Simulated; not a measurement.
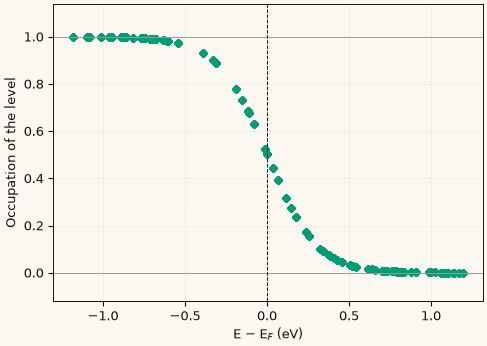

Occupations of the one-electron levels of the k mesh against their energy, from a run on BeCr₃, space group Pm-3m (No. 221), 8 atoms in the cell, with the program.

### Name the smearing function and its width.

Fermi-Dirac smearing with a width of 0.15 eV. The occupations stay between 0 and 1 and have long exponential tails; the slope at the Fermi level is 1/(4 × width).

Time and hardware: the run behind this (8 atoms in its input) took 65 s of wall time on one thread of Arm Neoverse V1. The host was shared, and the program was a development build.
